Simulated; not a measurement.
# C₄H₉N: a spread of methods and bases, part 2 of 2

Gaussian basis; the settings change from run to run. Earlier steps stand in the parts before.

## 8. B2GP-PLYP/def2-TZVPP

Set apart from the defaults: charge -1, multiplicity 2.

File in.yaml:

```yaml
crystal:
  periodic: [false, false, false]
  atoms:
    - {symbol: C, position_ang: [-1.865498, 0.858151, 0.313917]}
    - {symbol: C, position_ang: [-0.934709, -0.037422, 0.661367]}
    - {symbol: N, position_ang: [0.373603, -0.086789, 0.248379]}
    - {symbol: C, position_ang: [0.794213, 0.843119, -0.761222]}
    - {symbol: C, position_ang: [1.015814, -1.375600, 0.222273]}
    - {symbol: H, position_ang: [-2.841035, 0.815885, 0.777157]}
    - {symbol: H, position_ang: [-1.687284, 1.647087, -0.404682]}
    - {symbol: H, position_ang: [-1.186202, -0.820032, 1.372568]}
    - {symbol: H, position_ang: [0.553304, 1.862424, -0.451450]}
    - {symbol: H, position_ang: [1.874903, 0.770772, -0.892478]}
    - {symbol: H, position_ang: [0.311343, 0.660050, -1.734131]}
    - {symbol: H, position_ang: [0.703191, -1.958176, 1.090620]}
    - {symbol: H, position_ang: [2.100579, -1.252934, 0.268495]}
    - {symbol: H, position_ang: [0.774880, -1.955834, -0.681913]}
basis:
  gaussian: {orbitals: def2-TZVPP}
total_charge: -1
magnetization: {spin_polarized: true, initial_magnetization: 1}
hamiltonian: {xc: {name: B2GP-PLYP}}
```

Command:

```bash
$ dft run in.yaml --threads 4 --pin off --events-out ev --progress --plain --max-ram 10444MiB
```

The log of the run:

```text
Functional definition: B2GP-PLYP
  name "B2GP-PLYP"
  cite "Karton, Tarnopolsky, Lamère, Schatz & Martin, J. Phys. Chem. A 112, 12868 (2008) doi:10.1021/jp801805p"
  cite "Becke, Phys. Rev. A 38, 3098 (1988) doi:10.1103/PhysRevA.38.3098"
  cite "Lee, Yang & Parr, Phys. Rev. B 37, 785 (1988) doi:10.1103/PhysRevB.37.785"
  parameter a = 0.65
  parameter c = 0.36
  exchange = (1 - a)*b88_x + a*exact_x
  correlation = (1 - c)*lyp_c + c*(mp2_os + mp2_ss)
1646 factors; integrals over basis functions are off by at most 1.2e-3 eV
mean field evaluation 1: about -5761.9354 eV, gradient 2.9e1 eV
mean field evaluation 2: about -5762.1316 eV, gradient 2.9e1 eV
mean field evaluation 4: about -5766.4229 eV, gradient 4.7e0 eV
mean field evaluation 8: about -5766.5970 eV, gradient 6.7e-1 eV
mean field evaluation 16: about -5766.6739 eV, gradient 2.1e-1 eV
mean field evaluation 32: about -5766.7019 eV, gradient 7.9e-3 eV
mean field evaluation 64: about -5766.1805 eV, gradient 3.0e0 eV
a density is far from that of the atoms, so the factors are made again for it
1698 factors; integrals over basis functions are off by at most 1.0e-3 eV
mean field evaluation 96: about -5766.5888 eV, gradient 6.7e-1 eV
mean field evaluation 128: about -5766.7018 eV, gradient 4.9e-4 eV
mean field evaluation 160: about -5765.8885 eV, gradient 4.2e0 eV
mean field -5766.70184745 eV, -211.9223840830 hartree, gradient 2.1e-6 eV, S^2 0.752521; 8 other end points of the search recorded, 0 dependent functions left out
5 core orbitals not correlated: weight in the atoms' cores, before any rotation towards them, 1.000 or more for the frozen orbitals, at most 0.000 for the correlated occupied ones
reference -5766.70198893 eV, -211.9223892823 hartree; 16, 15 occupied and 260, 261 virtual orbitals, 1698 factors
second order -29.01707424 eV of doubles, -0.00000000 eV of singles
Total energy: -5777.14813566 eV, -212.3062780938 hartree
```

Wall time 56 s (4 threads of Arm Neoverse V1, shared host); peak memory 1 GiB.

⟨S²⟩ 0.753.

## 9. wB97M-V/ANO-RCC-VTZP

Edit in.yaml of step 8 so:

```diff
@@ -18,5 +18,3 @@
 basis:
-  gaussian: {orbitals: def2-TZVPP}
-total_charge: -1
-magnetization: {spin_polarized: true, initial_magnetization: 1}
-hamiltonian: {xc: {name: B2GP-PLYP}}
+  gaussian: {orbitals: ANO-RCC-VTZP}
+hamiltonian: {xc: {name: wB97M-V}}
```

The command is unchanged.

The log of the run:

```text
Functional definition: wB97M-V
  name "wB97M-V"
  cite "Mardirossian & Head-Gordon, J. Chem. Phys. 144, 214110 (2016) doi:10.1063/1.4952647"
  cite "Becke, J. Chem. Phys. 107, 8554 (1997) doi:10.1063/1.475007"
  cite "Vydrov & Van Voorhis, J. Chem. Phys. 133, 244103 (2010) doi:10.1063/1.3521275"
  # Of w^i u^j: cxij and so on, Table III.
  parameter omega = 0.3/bohr
  parameter cx = 0.15
  parameter cx01 = 1.007
  parameter cx10 = 0.259
  parameter css00 = 0.443
  parameter css04 = -1.437
  parameter css10 = -4.535
  parameter css20 = -3.390
  parameter css43 = 4.278
  parameter cos00 = 1.000
  parameter cos10 = 1.358
  parameter cos20 = 2.924
  parameter cos21 = -8.812
  parameter cos60 = -1.390
  parameter cos61 = 9.142
  parameter b = 6.0
  parameter c = 0.01
  gx(w, u) = 1 - cx + cx01*u + cx10*w
  gss(w, u) = css00 + css04*u^4 + css10*w + css20*w^2 + css43*w^4*u^3
  gos(w, u) = cos00 + cos10*w + (cos20 + cos21*u)*w^2 + (cos60 + cos61*u)*w^6
  exchange = spin_sum(e_x_unif_sr(omega)*gx(b97_w, b97_u_x)) + cx*exact_x_sr(omega) + exact_x_lr(omega)
  correlation = spin_sum(e_c_pw_mod_same_spin*gss(b97_w, b97_u_same))
      + integral(e_c_pw_mod_opposite_spin*gos(b97_w_opposite, b97_u_opposite)) + vv10(b, c)
1608 factors; their error is unknown
493 factors; integrals over basis functions are off by at most 7.3e-6 eV
mean field evaluation 1: about -5780.4650 eV, gradient 4.8e1 eV
mean field evaluation 2: about -5783.1682 eV, gradient 3.4e1 eV
mean field evaluation 4: about -5785.7818 eV, gradient 2.3e0 eV
mean field evaluation 8: about -5785.8026 eV, gradient 5.8e-2 eV
mean field evaluation 16: about -5785.7655 eV, gradient 7.5e-5 eV
mean field -5785.76549313 eV, -212.6229601397 hartree, gradient 7.6e-6 eV, S^2 0.000000; 0 other end points of the search recorded, 0 dependent functions left out
reference -5785.76558723 eV, -212.6229635979 hartree; 20, 20 occupied and 256, 256 virtual orbitals, 1608 factors
Total energy: -5785.76558723 eV, -212.6229635979 hartree
Relativity: scalar
```

Wall time 16 s (4 threads of Arm Neoverse V1, shared host); peak memory 1 GiB.

## 10. wB97X/aug-cc-pVTZ

Edit in.yaml of step 9 so:

```diff
@@ -18,3 +18,3 @@
 basis:
-  gaussian: {orbitals: ANO-RCC-VTZP}
-hamiltonian: {xc: {name: wB97M-V}}
+  gaussian: {orbitals: aug-cc-pVTZ}
+hamiltonian: {xc: {name: wB97X}}
```

Same command.

The log of the run:

```text
Functional definition: wB97X
  name "wB97X"
  cite "Chai & Head-Gordon, J. Chem. Phys. 128, 084106 (2008) doi:10.1063/1.2834918"
  cite "Becke, J. Chem. Phys. 107, 8554 (1997) doi:10.1063/1.475007"
  parameter omega = 0.3/bohr
  parameter cx = 0.157706
  parameter cx1 = 0.726479
  parameter cx2 = 1.04760
  parameter cx3 = -5.70635
  parameter cx4 = 13.2794
  parameter css1 = -4.33879
  parameter css2 = 18.2308
  parameter css3 = -31.7430
  parameter css4 = 17.2901
  parameter cos1 = 2.37031
  parameter cos2 = -11.3995
  parameter cos3 = 6.58405
  parameter cos4 = -3.78132
  # The coefficients of nought are those of the uniform gas.
  exchange = spin_sum(e_x_unif_sr(omega)*poly(b97_u_x, 1 - cx, cx1, cx2, cx3, cx4)) + cx*exact_x_sr(omega)
      + exact_x_lr(omega)
  correlation = spin_sum(e_c_pw_same_spin*poly(b97_u_same, 1, css1, css2, css3, css4))
      + integral(e_c_pw_opposite_spin*poly(b97_u_opposite, 1, cos1, cos2, cos3, cos4))
1569 factors; their error is unknown
661 factors; integrals over basis functions are off by at most 2.1e-5 eV
mean field evaluation 1: about -5778.5965 eV, gradient 5.1e1 eV
mean field evaluation 2: about -5781.6051 eV, gradient 3.7e1 eV
mean field evaluation 4: about -5784.6127 eV, gradient 2.5e0 eV
mean field evaluation 8: about -5784.6259 eV, gradient 1.5e-1 eV
mean field evaluation 16: about -5784.5868 eV, gradient 4.7e-4 eV
mean field -5784.58675201 eV, -212.5796422028 hartree, gradient 5.5e-5 eV, S^2 0.000000; 0 other end points of the search recorded, 0 dependent functions left out
reference -5784.58669286 eV, -212.5796400288 hartree; 20, 20 occupied and 417, 417 virtual orbitals, 1569 factors
Total energy: -5784.58669286 eV, -212.5796400288 hartree
```

It took 16 s on 4 threads of Arm Neoverse V1, shared host; peak memory 1.8 GiB.

## 11. All runs side by side

| level | charge | multiplicity | geometry | functions | energy (eV) | time |
| --- | --- | --- | --- | --- | --- | --- |
| r2SCAN50/def2-SVP | 0 | 1 | relaxed | 115 | -5775.282 | 1.9 s |
| HSE06/def2-mTZVP | 0 | 1 | relaxed | 122 | -5778.136 | 1.1 s |
| PBE0/def2-SVPD | 0 | 1 | relaxed | 172 | -5773.417 | 2.5 s |
| wB97X-V/def2-TZVPD | -1 | 2 | relaxed | 266 | -5782.904 | 1.7 min |
| PBE/aug-cc-pVDZ | 0 | 3 | scaled | 196 | -5769.099 | 14 s |
| BLYP/def2-TZVPD | 0 | 1 | shaken | 266 | -5782.875 | 2.8 s |
| B2GP-PLYP/def2-TZVPP | -1 | 2 | relaxed | 281 | -5777.148 | 56 s |
| wB97M-V/ANO-RCC-VTZP | 0 | 1 | relaxed | 276 | -5785.766 | 16 s |
| wB97X/aug-cc-pVTZ | 0 | 1 | relaxed | 437 | -5784.587 | 16 s |

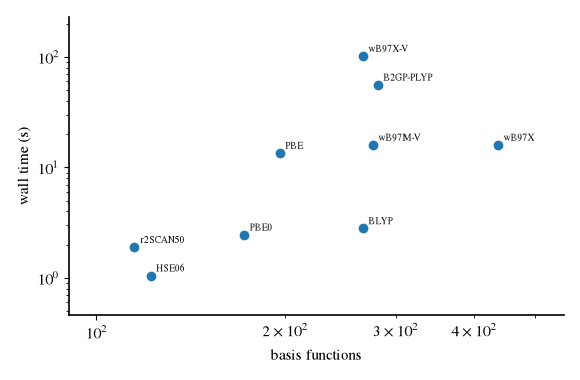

Wall time against the number of basis functions (shared host).

## 12. Outcome

The summary covers parts 1 to 2.

```
                                         quantity                        value
                                             runs                            9
                                         quickest      HSE06/def2-mTZVP, 1.1 s
                                          slowest  wB97X-V/def2-TZVPD, 1.7 min
spread of total energies, same state and geometry                      12.3 eV
                  dipole, same state and geometry               1.58 to 1.59 D
```

Run time spans a factor of 97, from HSE06/def2-mTZVP to wB97X-V/def2-TZVPD. The jobs differ in tasks and options as well as level. The totals spread over 12 eV; they can't be compared across methods or bases. At the PBE0-D4/def2-TZVP geometry and in the same state, the sound runs without point charges leave forces up to 0.29 eV/Å (PBE0/def2-SVPD).
